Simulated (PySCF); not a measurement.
**CF2 (SMILES F[C]F): SVWN5/def2-TZVPPD**

What is the vertical singlet–triplet gap of CF2 at SVWN5/def2-TZVPPD? 

The calculation is run with PySCF 2.14.0.

1 further run of the same task is left out (set aside as unsound or not needed). Runs told in other sessions of the task aren't counted.

### 1 The molecule

The species is CF2 (3 atoms), meant as a singlet with charge 0. As SMILES, `F[C]F`. The coordinates come from a GFN2-xTB relaxation.

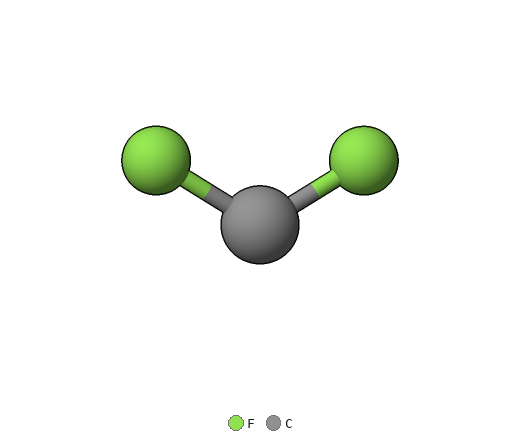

Viewed from a chosen angle; fluorine green, carbon grey.

### 2 The energy at SVWN5/def2-TZVPPD

The input, calc.py:

```python
from pyscf import gto, dft

mol = gto.M(
    atom='''
F      0.396940     1.032800     0.332770
C      0.326820    -0.272180     0.149730
F     -0.723760    -0.760620    -0.482500
''',
    verbose=4,
    basis='def2-tzvppd',
    max_memory=1860,
)

mf = dft.RKS(mol, xc='svwn')
mf.grids.level = 5
mf.conv_tol = 1e-10
mf.kernel()
if not mf.converged:
    mf = mf.newton().run(mf.mo_coeff, mf.mo_occ)

etot = mf.e_tot
print('E = %.10f Eh' % etot)
```

Command:

```sh
$ OMP_NUM_THREADS=1 python calc.py
```

The log of the run:

```text
PySCF version 2.14.0

[INPUT] num. atoms = 3
[INPUT] num. electrons = 24
[INPUT] charge = 0
[INPUT] spin (= nelec alpha-beta = 2S) = 0
[INPUT] symmetry False subgroup None
[INPUT] Mole.unit = angstrom
[INPUT] Symbol           X                Y                Z      unit          X                Y                Z       unit  Magmom
[INPUT]  1 F      0.396940000000   1.032800000000   0.332770000000 AA    0.750107887885   1.951709141451   0.628844162472 Bohr   0.0
[INPUT]  2 C      0.326820000000  -0.272180000000   0.149730000000 AA    0.617600292030  -0.514345656584   0.282948692631 Bohr   0.0
[INPUT]  3 F     -0.723760000000  -0.760620000000  -0.482500000000 AA   -1.367708179915  -1.437363484867  -0.911792855103 Bohr   0.0

nuclear repulsion = 62.2167725375742
number of shells = 41
number of NR pGTOs = 162
number of NR cGTOs = 117
basis = def2-tzvppd
ecp = {}

******** <class 'pyscf.dft.rks.RKS'> ********
method = RKS
initial guess = minao
damping factor = 0
level_shift factor = 0
DIIS = <class 'pyscf.scf.diis.CDIIS'>
diis_start_cycle = 1
diis_space = 8
diis_damp = 0
SCF conv_tol = 1e-10
SCF conv_tol_grad = None
SCF max_cycles = 50
direct_scf = True
direct_scf_tol = 1e-13
XC library pyscf.dft.libxc version 7.0.0
    S. Lehtola, C. Steigemann, M. J.T. Oliveira, and M. A.L. Marques.,  SoftwareX 7, 1–5 (2018)
XC functionals = svwn
    P. A. M. Dirac.,  Math. Proc. Cambridge Philos. Soc. 26, 376 (1930)
    F. Bloch.,  Z. Phys. 57, 545 (1929)
    S. H. Vosko, L. Wilk, and M. Nusair.,  Can. J. Phys. 58, 1200 (1980)
radial grids:
    Treutler-Ahlrichs [JCP 102, 346 (1995); DOI:10.1063/1.469408] (M4) radial grids

becke partition: Becke, JCP 88, 2547 (1988); DOI:10.1063/1.454033
pruning grids: <function nwchem_prune>
grids dens level: 5
symmetrized grids: False
atomic radii adjust function: <function treutler_atomic_radii_adjust>
small_rho_cutoff = 0
Set gradient conv threshold to 1e-05
Initial guess from minao.
tot grids = 130736
init E= -236.478260724702
  HOMO = -0.247688246221955  LUMO = -0.105779301475543  gap/eV = 3.86154
cycle= 1 E= -236.133045285102  delta_E= 0.345  |g|= 0.568  |ddm|= 1.45
  HOMO = -0.269809040595344  LUMO = -0.184519774649051  gap/eV = 2.32084
cycle= 2 E= -235.888640250579  delta_E= 0.244  |g|= 1.37  |ddm|= 0.802
  HOMO = -0.244166463883278  LUMO = -0.153166983563871  gap/eV = 2.47622
cycle= 3 E= -236.18484846722  delta_E= -0.296  |g|= 0.0957  |ddm|= 0.581
  HOMO = -0.249294126558237  LUMO = -0.149067824335962  gap/eV = 2.72730
cycle= 4 E= -236.186602414758  delta_E= -0.00175  |g|= 0.019  |ddm|= 0.101
  HOMO = -0.251158199538565  LUMO = -0.151438244319795  gap/eV = 2.71352
cycle= 5 E= -236.186642354444  delta_E= -3.99e-05  |g|= 0.00616  |ddm|= 0.011
  HOMO = -0.249970233869121  LUMO = -0.150472573859791  gap/eV = 2.70747
cycle= 6 E= -236.186651102315  delta_E= -8.75e-06  |g|= 0.00193  |ddm|= 0.00594
  HOMO = -0.249964133610412  LUMO = -0.150488874802825  gap/eV = 2.70686
cycle= 7 E= -236.186651478304  delta_E= -3.76e-07  |g|= 0.00114  |ddm|= 0.00116
  HOMO = -0.250008863341428  LUMO = -0.150540165761818  gap/eV = 2.70668
cycle= 8 E= -236.186651679152  delta_E= -2.01e-07  |g|= 6.2e-05  |ddm|= 0.000501
  HOMO = -0.250007697419935  LUMO = -0.150536125954083  gap/eV = 2.70676
cycle= 9 E= -236.186651679816  delta_E= -6.64e-10  |g|= 4.74e-06  |ddm|= 3.33e-05
  HOMO = -0.250007399353109  LUMO = -0.150535643871667  gap/eV = 2.70676
cycle= 10 E= -236.186651679819  delta_E= -3.07e-12  |g|= 1.4e-06  |ddm|= 3.88e-06
  HOMO = -0.250007475138748  LUMO = -0.15053580740841  gap/eV = 2.70676
Extra cycle  E= -236.186651679818  delta_E= 1.02e-12  |g|= 2.86e-06  |ddm|= 1.85e-06
converged SCF energy = -236.186651679818
E = -236.1866516798 Eh
```

Run time: 4.5 s. Hardware: 1 thread of Intel Xeon 6975P-C (Granite Rapids), shared host; peak memory 0.41 GiB.

### 3 The triplet at the same level

The input, job.py:

```python
from pyscf import gto, dft

mol = gto.M(
    atom=[
    ('F', (0.396940, 1.032800, 0.332770)),
    ('C', (0.326820, -0.272180, 0.149730)),
    ('F', (-0.723760, -0.760620, -0.482500)),
],
    charge=0,
    max_memory=1860,
    basis='def2-tzvppd',
    spin=2,
    verbose=4,
)

mf = dft.UKS(mol, xc='svwn')
mf.conv_tol = 1e-10
mf.grids.level = 5
mf.kernel()
if not mf.converged:
    mf = mf.newton().run(mf.mo_coeff, mf.mo_occ)

e_final = mf.e_tot
print('E = %.10f Eh' % e_final)
```

Command:

```sh
$ OMP_NUM_THREADS=1 python job.py
```

The log of the run:

```text
PySCF version 2.14.0

[INPUT] num. atoms = 3
[INPUT] num. electrons = 24
[INPUT] charge = 0
[INPUT] spin (= nelec alpha-beta = 2S) = 2
[INPUT] symmetry False subgroup None
[INPUT] Mole.unit = angstrom
[INPUT] Symbol           X                Y                Z      unit          X                Y                Z       unit  Magmom
[INPUT]  1 F      0.396940000000   1.032800000000   0.332770000000 AA    0.750107887885   1.951709141451   0.628844162472 Bohr   0.0
[INPUT]  2 C      0.326820000000  -0.272180000000   0.149730000000 AA    0.617600292030  -0.514345656584   0.282948692631 Bohr   0.0
[INPUT]  3 F     -0.723760000000  -0.760620000000  -0.482500000000 AA   -1.367708179915  -1.437363484867  -0.911792855103 Bohr   0.0

nuclear repulsion = 62.2167725375742
number of shells = 41
number of NR pGTOs = 162
number of NR cGTOs = 117
basis = def2-tzvppd
ecp = {}

******** <class 'pyscf.dft.uks.UKS'> ********
method = UKS
initial guess = minao
damping factor = 0
level_shift factor = 0
DIIS = <class 'pyscf.scf.diis.CDIIS'>
diis_start_cycle = 1
diis_space = 8
diis_damp = 0
SCF conv_tol = 1e-10
SCF conv_tol_grad = None
SCF max_cycles = 50
direct_scf = True
direct_scf_tol = 1e-13
number electrons alpha = 13  beta = 11
XC library pyscf.dft.libxc version 7.0.0
    S. Lehtola, C. Steigemann, M. J.T. Oliveira, and M. A.L. Marques.,  SoftwareX 7, 1–5 (2018)
XC functionals = svwn
    P. A. M. Dirac.,  Math. Proc. Cambridge Philos. Soc. 26, 376 (1930)
    F. Bloch.,  Z. Phys. 57, 545 (1929)
    S. H. Vosko, L. Wilk, and M. Nusair.,  Can. J. Phys. 58, 1200 (1980)
radial grids:
    Treutler-Ahlrichs [JCP 102, 346 (1995); DOI:10.1063/1.469408] (M4) radial grids

becke partition: Becke, JCP 88, 2547 (1988); DOI:10.1063/1.454033
pruning grids: <function nwchem_prune>
grids dens level: 5
symmetrized grids: False
atomic radii adjust function: <function treutler_atomic_radii_adjust>
small_rho_cutoff = 0
Set gradient conv threshold to 1e-05
tot grids = 130736
init E= -236.478260724702
[... the frontier-level lines of each cycle are left out ...]


cycle= 1 E= -236.067975601552  delta_E= 0.41  |g|= 0.37  |ddm|= 1.11


cycle= 2 E= -235.864439960141  delta_E= 0.204  |g|= 0.877  |ddm|= 0.556


cycle= 3 E= -236.111766632756  delta_E= -0.247  |g|= 0.0577  |ddm|= 0.382


cycle= 4 E= -236.112721116729  delta_E= -0.000954  |g|= 0.0196  |ddm|= 0.0377


cycle= 5 E= -236.112860224772  delta_E= -0.000139  |g|= 0.0038  |ddm|= 0.016


cycle= 6 E= -236.112868029002  delta_E= -7.8e-06  |g|= 0.000916  |ddm|= 0.00324


cycle= 7 E= -236.112868117254  delta_E= -8.83e-08  |g|= 0.000945  |ddm|= 0.000861


cycle= 8 E= -236.112868381479  delta_E= -2.64e-07  |g|= 0.000184  |ddm|= 0.000439


cycle= 9 E= -236.112868392551  delta_E= -1.11e-08  |g|= 1.83e-05  |ddm|= 0.000103


cycle= 10 E= -236.112868392653  delta_E= -1.02e-10  |g|= 5.05e-06  |ddm|= 1.23e-05


cycle= 11 E= -236.112868392661  delta_E= -8.81e-12  |g|= 3.28e-07  |ddm|= 3.33e-06


Extra cycle  E= -236.112868392661  delta_E= -5.68e-14  |g|= 2.27e-07  |ddm|= 3.33e-07
converged SCF energy = -236.112868392661  <S^2> = 2.0025955  2S+1 = 3.0017299
E = -236.1128683927 Eh
```

It took 7.8 s on 1 thread of Intel Xeon 6975P-C (Granite Rapids), shared host; peak memory 0.42 GiB.

### 4 Outcome

Level: SVWN5/def2-TZVPPD.

| quantity | value |
| --- | --- |
| singlet: total energy | -236.18665 Eh |
| singlet: dipole moment | 0.99 D |
| singlet: HOMO energy | -6.80 eV |
| singlet: LUMO energy | -4.10 eV |
| singlet: HOMO–LUMO gap | 2.71 eV |
| triplet: total energy | -236.11287 Eh |
| triplet: dipole moment | 0.18 D |
| triplet: HOMO energy (highest over α and β) | -4.55 eV |
| triplet: ⟨S²⟩ | 2.003 |
| vertical energy of the triplet above the singlet | 2.008 eV |

What this shows: At this shape the triplet lies 2.01 eV (194 kJ/mol) above the singlet. Mulliken charges (triplet) run from -0.11 on F3 to +0.23 on C2; in a basis this large or diffuse they mean little.
